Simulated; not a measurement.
# Band extrema and thermoelectric coefficients of BaTiO3

Wanted: the gap, valleys, effective masses and constant-relaxation-time transport of BaTiO3.

Method: DFT PBEsol, scalar-relativistic, plane waves, PAW; PAW set soft_1.

### 1. The starting structure

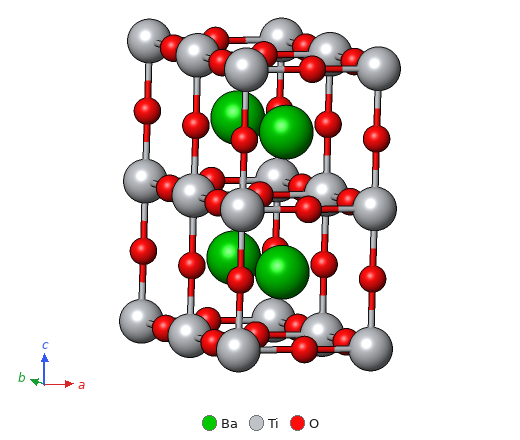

The starting structure, seen slightly off an axis (barium green, titanium light grey, oxygen red). 1×2×2 cells are drawn. Some periodic images of atoms are drawn too.

### 2. A first look on a coarse mesh

A coarse mesh with broad smearing shows cheaply whether there is a gap and how far the cell is from rest. The later settings follow from it.

input.yaml reads:

```yaml
crystal:
  lattice:
    - [4.006, 0.0, 0.0]
    - [0.0, 4.006, 0.0]
    - [0.0, 0.0, 4.006]
  atoms:
    - { symbol: Ba, position: [0.5, 0.5, 0.5] }
    - { symbol: Ti, position: [0.0, 0.0, 0.0] }
    - { symbol: O, position: [0.5, 0.0, 0.0] }
    - { symbol: O, position: [0.0, 0.5, 0.0] }
    - { symbol: O, position: [0.0, 0.0, 0.5] }
kpoints:
  mp_grid: { grid: [4, 4, 4] }
hamiltonian:
  xc: pbesol
  pseudopotentials: { kind: paw, paw: { folder: soft_1 }, xc_functional: pbe }
scf:
  occupations: { method: gaussian, width: 0.1 }
output:
  forces: true
  stress: true
  eigenvalues: true
basis:
  ecutwfc: 600.0
```

Run with:

```bash
$ dft run input.yaml --threads 4 --pin off --max-ram 10240MiB --backend cpu --events-out ev --progress --plain --runs-dir out
```

Numbers of over 12 decimals in the logs are rounded to 6 here.

The log of the run:

```text
Engine: dft, aarch64-unknown-linux-gnu
Pseudopotentials: kind: paw
Pseudopotential: Ba, paw, valence charge 10, recommended cutoff 420 eV (normal), soft_1/Ba.paw
Pseudopotential: Ti, paw, valence charge 12, recommended cutoff 420 eV (normal), soft_1/Ti.paw
Pseudopotential: O, paw, valence charge 6, recommended cutoff 420 eV (normal), soft_1/O.paw
Functional definition: PBEsol
  exchange = pbesol_x
  correlation = pbesol_c
Crystal: 5 atoms, lattice volume = 64.288 Å³
Basis set: ecut = 600 eV, 2109 PW (Γ), exchange–correlation on 72×72×72 points (8 copies of the dense FFT grid, shifted against one another)
Bands: 25, of which v1, the nominal top of the filled ones, is band 20 counted from 1 (19 counted from 0)
Symmetry: 48 space group operations
Space group: Pm-3m (ITA 221), of the structure as read, at distance tolerance 4.0e-5 Å
k-points: 10 of 64
Non-local potential: Ba, projectors of the file, l = 0: 3, l = 1: 2, l = 2: 2, l = 3: 2
Non-local potential: Ti, projectors of the file, l = 0: 3, l = 1: 2, l = 2: 3, l = 3: 1
Non-local potential: O, projectors of the file, l = 0: 2, l = 1: 2, l = 2: 1
PAW form: soft (Blöchl's): semilocal exchange-correlation on the pseudo side does not see the compensation charge
PAW frozen core: Ba, regenerated for the run's functional, and the local potential with it (the file was generated under x = pbe(κ = 0.804, μ = 0.219515), c = pbe(β = 0.066725))
PAW frozen core: Ti, regenerated for the run's functional, and the local potential with it (the file was generated under x = pbe(κ = 0.804, μ = 0.219515), c = pbe(β = 0.066725))
PAW frozen core: O, regenerated for the run's functional, and the local potential with it (the file was generated under x = pbe(κ = 0.804, μ = 0.219515), c = pbe(β = 0.066725))
PAW one-centre angular grid: Ba, 194 points (default); XC on 64 Gauss nodes
PAW one-centre angular grid: Ti, 590 points (default); XC on 64 Gauss nodes
PAW one-centre angular grid: O, 110 points (default); XC on 64 Gauss nodes
Initial density: superposition of atomic densities (chi_scale 0.1, normalization cell, long waves kept (reshape's long-wave potential 0.00 eV rms))
Initial wavefunctions: pseudopotential atomic-orbital guess
Functional: x = pbesol(κ = 0.804, μ = 0.123457), c = pbesol(β = 0.046)
SCF iter   1: F=—  HF=-10028.095578 eV  |F-HF|=—  |Δ(HF+E_count)|=         —  Δρ=5.77e-2  dr2=2.26e0  ethr=3.10e-3  ⟨swp⟩=6.6  Hψ=1167  notcnv=0
preconditioner: auto → Resta (q_TF=auto, 2.521 Å⁻¹)  ε∞=5.9  [insulator: Δε(μ)=2.147 eV  Ē_g=11.477 eV  σ=0.100 eV  W_gap=1.00  n_scr=18 (ndim 8)  ℏωp=25.4 eV  f_vac=0.000  D(μ)=0.00/eV (n_scr^D=0)  ε∞_Penn≈5.9]
SCF iter   2: F=—  HF=-10027.707876 eV  |F-HF|=—  |Δ(HF+E_count)|=   3.88e-1  Δρ=2.63e-2  dr2=6.94e-1  ethr=3.10e-3  ⟨swp⟩=2.4  Hψ=452  notcnv=0  defer=10
SCF iter   3: F=—  HF=-10027.608719 eV  |F-HF|=—  |Δ(HF+E_count)|=   9.92e-2  Δρ=8.07e-3  dr2=6.74e-2  ethr=1.73e-3  ⟨swp⟩=2.4  Hψ=417  notcnv=0  defer=10
SCF iter   4: F=—  HF=-10027.595607 eV  |F-HF|=—  |Δ(HF+E_count)|=   1.31e-2  Δρ=1.92e-3  dr2=1.83e-3  ethr=1.69e-4  ⟨swp⟩=2.0  Hψ=441  notcnv=0  defer=10
SCF iter   5: F=—  HF=-10027.596114 eV  |F-HF|=—  |Δ(HF+E_count)|=   5.07e-4  Δρ=4.14e-4  dr2=1.01e-4  ethr=4.57e-6  ⟨swp⟩=2.9  Hψ=506  notcnv=0  defer=10
SCF iter   6: F=—  HF=-10027.596120 eV  |F-HF|=—  |Δ(HF+E_count)|=   6.59e-6  Δρ=7.59e-5  dr2=3.66e-6  ethr=2.52e-7  ⟨swp⟩=2.4  Hψ=390  notcnv=0  defer=10
SCF iter   7: F=—  HF=-10027.596082 eV  |F-HF|=—  |Δ(HF+E_count)|=   3.80e-5  Δρ=1.50e-5  dr2=1.29e-7  ethr=9.16e-9  ⟨swp⟩=2.7  Hψ=448  notcnv=0  defer=10
SCF iter   8: F=-10027.596082 eV  HF=-10027.596082 eV  |F-HF|=6.51e-10  |Δ(HF+E_count)|=   3.51e-8  Δρ=1.84e-6  dr2=2.70e-9  ethr=2.50e-10  ⟨swp⟩=9.3  Hψ=1079  notcnv=0
SCF 1 converged in 8 iterations: F = -10027.596082 eV  dr2 = 2.70e-9
  greatest PAW one-centre occupation: 0.998 electrons in one spin orbital (limit 2), on the Ti atom at site 1 (counted from 0), in its partial waves of l = 0
SCF converged after 8 iterations
Free energy (F): -10027.596082 eV
Harris-Foulkes:  -10027.596082 eV  (|F-HF|=6.51e-10)
Internal energy: -10027.596082 eV  (E = F + TS)
E sigma→0 (E₀):  -10027.596082 eV
Fermi energy:    10.965272 eV
--- Per-component energies (eV) ---
  E_band       = -146.971471
  E_kinetic    = 942.431323
  E_local      = -2172.022109  (includes V_loc(G=0)·N_el)
  E_nonlocal   = 310.549729
  E_hartree    = 830.902343
  E_xc         = -526.771789
  E_vxc        = -549.203052  (∫ρ·V_xc dr)
  E_paw        = -6594.676615  (= ΣΔE_a)
  E_vpaw       = -340.530938  (= ΣTr[D̂ρ^β])
  E_aug_tail   = 0.000554  (compensation charges beyond the density's cutoff)
  E_ewald      = -2818.406203
  E_core_change = 0.396686  (= ΣΔE_core)
  E_smearing   = -0.000000  (= −TS)
  E_closure    = 0.000000  (closes the sum)
  Σ components = -10027.596082   (vs F -10027.596082, Δ=0.00e0)
--- Forces (eV/Å), atoms counted from 1 ---
  atom   1  Ba     0.00000000     0.00000000     0.00000000
  atom   2  Ti    -0.00000000    -0.00000000    -0.00000000
  atom   3  O      0.00000000    -0.00000000     0.00000000
  atom   4  O      0.00000000    -0.00000000    -0.00000000
  atom   5  O      0.00000000    -0.00000000    -0.00000000
  max |Σ_I F_I| component: 9.86e-30 eV/Å
--- Stress (GPa, compression-positive) ---
       -4.560447       0.000000       0.000000
        0.000000      -4.560447      -0.000000
        0.000000      -0.000000      -4.560447
  P = ⅓ Tr σ = -4.5604 GPa (-45.604 kbar)
--- Band table (eV; the first three rows and the last of 10) ---
  k-point 0: bands = [... 16 lower, 8.9701, 9.9904, 9.9904, 9.9904, 11.8384, 11.8384, 11.8384, 14.0600, ... 1 higher]
  k-point 1: bands = [... 16 lower, 8.5492, 8.8805, 9.6571, 9.6571, 11.9029, 12.8103, 12.8103, 14.0627, ... 1 higher]
  k-point 2: bands = [... 16 lower, 8.2576, 8.2576, 9.4159, 9.4159, 11.9701, 13.5982, 13.5982, 14.0650, ... 1 higher]
  k-point 9: bands = [... 16 lower, 7.7364, 10.0920, 10.0920, 10.0920, 14.2817, 14.2817, 14.2817, 16.8273, ... 1 higher]
```

It took 1.4 s on 4 threads of Arm Neoverse N1, shared host; peak memory 0.4 GiB.

A gap read on the k-mesh alone can miss the band edges.

This step gave:

| Item | Value |
| --- | --- |
| free energy | -10027.5961 eV |
| pressure | -4.560 GPa |
| energy per atom | -2005.5192 eV |
| volume per atom | 12.86 Å³/atom |
| VBM k | -0.5, -0.5, -0.5 |
| CBM k | 0, 0, 0 |
| gap on the ground-state mesh | 1.746 eV |
| direct gap on the ground-state mesh | 1.848 eV |

The cell starts stretched (-4.6 GPa), and the mesh shows a gap of 1.75 eV.

### 3. Relaxation

Band edges move by tens of meV for each per cent of volume, so cell and ions are relaxed before anything is read from the bands.

input.yaml, the sections that differ from step 2:

```yaml
kpoints:
  mp_grid: { grid: [6, 6, 6] }
scf:
  occupations: { method: gaussian, width: 0.02 }
relax:
  adjacent_minimum: "off"
  f_tol: 0.005
  max_steps: 80
  cell: { stress_tol: 0.05 }
# crystal, hamiltonian, output, basis: as in step 2
```

The log of the run:

```text
[...]
Crystal: 5 atoms, lattice volume = 64.288 Å³
Basis set: ecut = 600 eV, 2109 PW (Γ), exchange–correlation on 72×72×72 points (8 copies of the dense FFT grid, shifted against one another)
Bands: 25, of which v1, the nominal top of the filled ones, is band 20 counted from 1 (19 counted from 0)
Symmetry: 48 space group operations
[...]
k-points: 20 of 216
[...]
SCF iter   1: F=—  HF=-10028.108340 eV  |F-HF|=—  |Δ(HF+E_count)|=         —  Δρ=5.77e-2  dr2=2.25e0  ethr=3.10e-3  ⟨swp⟩=7.7  Hψ=2511  notcnv=0
[...]
SCF iter   8: F=-10027.612470 eV  HF=-10027.612470 eV  |F-HF|=7.40e-10  |Δ(HF+E_count)|=   3.66e-8  Δρ=1.79e-6  dr2=2.55e-9  ethr=2.50e-10  ⟨swp⟩=9.9  Hψ=2143  notcnv=0
SCF 1 converged in 8 iterations: F = -10027.612470 eV  dr2 = 2.55e-9
[...]
relax step   1: F+E_penalty+E_count = -10027.61247013 eV  Δ(F+E_penalty+E_count) = +0.000e0 eV  max|allowed force component| = 1.120e-29 eV/Å  Δτ_max = 0.0000 Å  P = -4.601 GPa  Ω = 64.288 Å³  (8 SCF iters, dr2 threshold 1.00e-7 eV, accepted)
Crystal: 5 atoms, lattice volume = 62.465 Å³
Basis set: ecut = 600 eV, 2103 PW (Γ), exchange–correlation on 72×72×72 points (8 copies of the dense FFT grid, shifted against one another)
[...]
iter 1 solved again at ethr=1.53e-5 eV; its pass at ethr=3.10e-3 eV (dr2=6.11e-3 eV) is discarded
[...]
SCF iter   6: F=-10027.637836 eV  HF=-10027.637836 eV  |F-HF|=1.64e-9  |Δ(HF+E_count)|=   1.22e-9  Δρ=2.30e-6  dr2=2.83e-9  ethr=1.67e-10  ⟨swp⟩=2.0  Hψ=1507  notcnv=0
SCF 2 converged in 6 iterations: F = -10027.637836 eV  dr2 = 2.83e-9
relax step   2: F+E_penalty+E_count = -10027.63783644 eV  Δ(F+E_penalty+E_count) = -2.537e-2 eV  max|allowed force component| = 2.104e-30 eV/Å  Δτ_max = 0.0000 Å  P = +0.299 GPa  Ω = 62.465 Å³  energy of the carried Pulay correction = +1.382e-4 eV  (6 SCF iters, dr2 threshold 5.00e-7 eV, accepted)
Crystal: 5 atoms, lattice volume = 62.573 Å³
[...]
SCF iter   6: F=-10027.637924 eV  HF=-10027.637924 eV  |F-HF|=0.00e0  |Δ(HF+E_count)|=  1.82e-12  Δρ=1.08e-7  dr2=6.51e-12  ethr=1.00e-12  ⟨swp⟩=1.0  Hψ=1387  notcnv=0
SCF 3 converged in 6 iterations: F = -10027.637924 eV  dr2 = 6.51e-12
relax step   3: F+E_penalty+E_count = -10027.63792391 eV  Δ(F+E_penalty+E_count) = -8.747e-5 eV  max|allowed force component| = 2.114e-29 eV/Å  Δτ_max = 0.0000 Å  P = -0.015 GPa  Ω = 62.573 Å³  energy of the carried Pulay correction = +1.299e-4 eV  (6 SCF iters, dr2 threshold 2.23e-7 eV, accepted)
Basis set: ecut = 600 eV, 2103 PW (Γ), exchange–correlation on 64×64×64 points (8 copies of the dense FFT grid, shifted against one another)
[...]
SCF iter   8: F=-10027.637813 eV  HF=-10027.637813 eV  |F-HF|=1.82e-12  |Δ(HF+E_count)|=  1.82e-12  Δρ=6.34e-9  dr2=1.00e-14  ethr=1.00e-12  ⟨swp⟩=1.2  Hψ=1085  notcnv=0
SCF 4 converged in 8 iterations: F = -10027.637813 eV  dr2 = 1.00e-14
relax step   4: F+E_penalty+E_count = -10027.63781266 eV  Δ(F+E_penalty+E_count) = +1.112e-4 eV  max|allowed force component| = 1.846e-29 eV/Å  Δτ_max = 0.0000 Å  P = -0.016 GPa  Ω = 62.573 Å³  stress off target by 1.60e-2 GPa  SCF on the basis re-selected at this cell (its energy is not comparable with the rows above)  (8 SCF iters)
basis re-selected at this cell: Δ(F+E_penalty+E_count) = +1.112e-4 eV, ΔP = -0.001 GPa vs the last step (what re-selecting the basis moved, of the pressure what is left beyond the Pulay correction that the steps carried, after the strain that the cell walked since its last selection, with what the two solves' SCF thresholds leave and, on support functions, any second-order correction that the steps lacked; it is no measure of the basis error at this ecutwfc). The dense FFT grid was sized anew with the basis: this SCF ran on 32×32×32 points, the steps before it on 36×36×36, so part of this shift can come from that change (see relax.cell in the input reference). [rest of the remark cut]
SCF converged after 8 iterations
Free energy (F): -10027.637813 eV
[...]
Internal energy: -10027.637813 eV  (E = F + TS)
E sigma→0 (E₀):  -10027.637813 eV
Fermi energy:    11.381725 eV
[...]
--- Stress (GPa, compression-positive) ---
       -0.016007      -0.000000       0.000000
       -0.000000      -0.016007       0.000000
        0.000000       0.000000      -0.016007
  P = ⅓ Tr σ = -0.0160 GPa (-0.160 kbar)
--- Band table (eV; the first three rows and the last of 20) ---
  k-point 0: bands = [... 16 lower, 9.3052, 10.4012, 10.4012, 10.4012, 12.2915, 12.2915, 12.2915, 14.6518, ... 1 higher]
  k-point 1: bands = [... 16 lower, 9.0741, 9.7497, 10.2067, 10.2067, 12.3257, 12.8403, 12.8403, 14.6545, ... 1 higher]
  k-point 2: bands = [... 16 lower, 8.6980, 8.8605, 9.9214, 9.9214, 12.3964, 13.7309, 13.7309, 14.6578, ... 1 higher]
  k-point 19: bands = [... 16 lower, 8.1413, 10.4719, 10.4719, 10.4719, 14.8522, 14.8522, 14.8522, 17.3403, ... 1 higher]
--- Relaxed structure (3 steps of the walk, 3 accepted, 1 SCFs on fresh bases) ---
  F+E_penalty+E_count = -10027.63781266 eV   max|allowed force component| = 1.846e-29 eV/Å   (the final SCF, on the basis selected at the relaxed cell)
  cell:  # Å, volume = 62.5733 Å³
    - [3.970054, 0, 0]
    - [0, 3.970054, 0.0]
    - [0, 0.0, 3.970054]
  atoms:
    - { symbol: Ba, position: [0.500000, 0.500000, 0.500000] }
    - { symbol: Ti, position: [0, 0, 0] }
    - { symbol: O, position: [0.500000, 0, 0] }
    - { symbol: O, position: [0, 0.500000, 0] }
    - { symbol: O, position: [0, 0, 0.500000] }
```

Elapsed: 7.5 s, on 4 threads; peak memory 0.46 GiB.

The steps of the relaxation:

```
step  energy less that of the first step (eV)  largest force component (eV/Å)  pressure (GPa)  volume (Å³)
   1                                   0.0000                          0.0000           -4.60        64.29
   2                                  -0.0254                          0.0000            0.30        62.47
   3                                  -0.0255                          0.0000           -0.01        62.57
  4*                                  -0.0253                          0.0000           -0.02        62.57
```

Relaxation steps marked * repeat the geometry before them on a plane-wave basis chosen anew for their cell, so energy and pressure can jump there.

The run keeps the 48 symmetry operations that it works with, so distortions that break them were not tested.

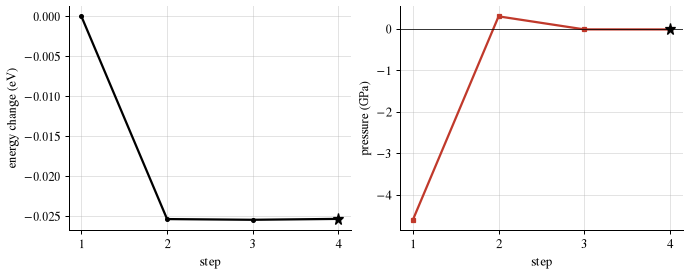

Energy and pressure along the relaxation. Stars mark steps on a basis chosen anew.

```
conventional cell, symmetrised  before  after  change
                         a (Å)   4.006  3.970  -0.9 %
                         b (Å)   4.006  3.970  -0.9 %
                         c (Å)   4.006  3.970  -0.9 %
              volume (Å³/atom)   12.86  12.51  -2.7 %
```

The relaxed structure:

```xyz
5
Lattice="3.9701 0.0000 0.0000 0.0000 3.9701 0.0000 0.0000 0.0000 3.9701" Properties=species:S:1:pos:R:3 pbc="T T T"
Ba    1.9850    1.9850    1.9850
Ti    0.0000    0.0000    0.0000
O     1.9850    0.0000    0.0000
O     0.0000    1.9850    0.0000
O     0.0000    0.0000    1.9850
```

This step gave:

| Item | Value |
| --- | --- |
| free energy | -10027.6378 eV |
| pressure | -0.01601 GPa |
| energy per atom | -2005.5276 eV |
| volume per atom | 12.51 Å³/atom |
| gap on the ground-state mesh | 1.820 eV |
| direct gap on the ground-state mesh | 1.890 eV |

The relaxation ends with a pressure of -0.02 GPa.

### 4. Tight relaxation

The runs that follow take small differences, which need a base closer to rest than an ordinary relaxation gives.

input.yaml, the sections that differ from step 3:

```yaml
crystal:
  lattice:
    - [3.9700537173, 0.0, 0.0]
    - [0.0, 3.9700537173, 0.0]
    - [0.0, 0.0, 3.9700537173]
  atoms:
    - { symbol: Ba, position: [0.5, 0.5, 0.5] }
    - { symbol: Ti, position: [0.0, 0.0, 0.0] }
    - { symbol: O, position: [0.5, 0.0, 0.0] }
    - { symbol: O, position: [0.0, 0.5, 0.0] }
    - { symbol: O, position: [0.0, 0.0, 0.5] }
scf:
  occupations: { method: fixed }
relax:
  adjacent_minimum: "off"
  f_tol: 0.001
  max_steps: 60
  cell: { stress_tol: 0.01 }
# kpoints, hamiltonian, output, basis: as in step 3
```

The log of the run:

```text
[...]
Crystal: 5 atoms, lattice volume = 62.573 Å³
Basis set: ecut = 600 eV, 2103 PW (Γ), exchange–correlation on 64×64×64 points (8 copies of the dense FFT grid, shifted against one another)
Bands: 25, of which v1, the nominal top of the filled ones, is band 20 counted from 1 (19 counted from 0)
Symmetry: 48 space group operations
[...]
k-points: 20 of 216
[...]
--- Relaxed structure (2 steps of the walk, 2 accepted, 1 SCFs on fresh bases) ---
[...]
cell:  # Å, volume = 62.5675 Å³
    - [3.969930, 0, 0.0]
    - [0, 3.969930, 0.0]
    - [0.0, 0.0, 3.969930]
  atoms:
    - { symbol: Ba, position: [0.5, 0.5, 0.5] }
    - { symbol: Ti, position: [0, 0, 0] }
    - { symbol: O, position: [0.5, 0, 0] }
    - { symbol: O, position: [0, 0.5, 0] }
    - { symbol: O, position: [0, 0, 0.5] }
[key lines of the parts left out:]
SCF converged after 8 iterations
Free energy (F): -10027.637813 eV
Fermi energy:    10.473272 eV
P = ⅓ Tr σ = 0.0008 GPa (0.008 kbar)
```

Run time: 5.2 s. Hardware: 4 threads; peak memory 0.44 GiB.

Little changed from the start: no atom moved by 0.005 Å and no cell edge by 0.1 %.

This step gave:

| Item | Value |
| --- | --- |
| pressure | 7.92e-4 GPa |

(Continued in part 2 of 3.)

[Launcher and loader lines and one remark on files are left out of these logs.]

[Logs are printed without paths, hosts, clocks, repeated set-up lines and the standing remarks that a program may print on its own settings, such as how far it seeks lower states.]

[Hosts, paths, dates, database ids (printed as entryN), source tags and the programs' standing remarks are cut or masked in the printed files.]
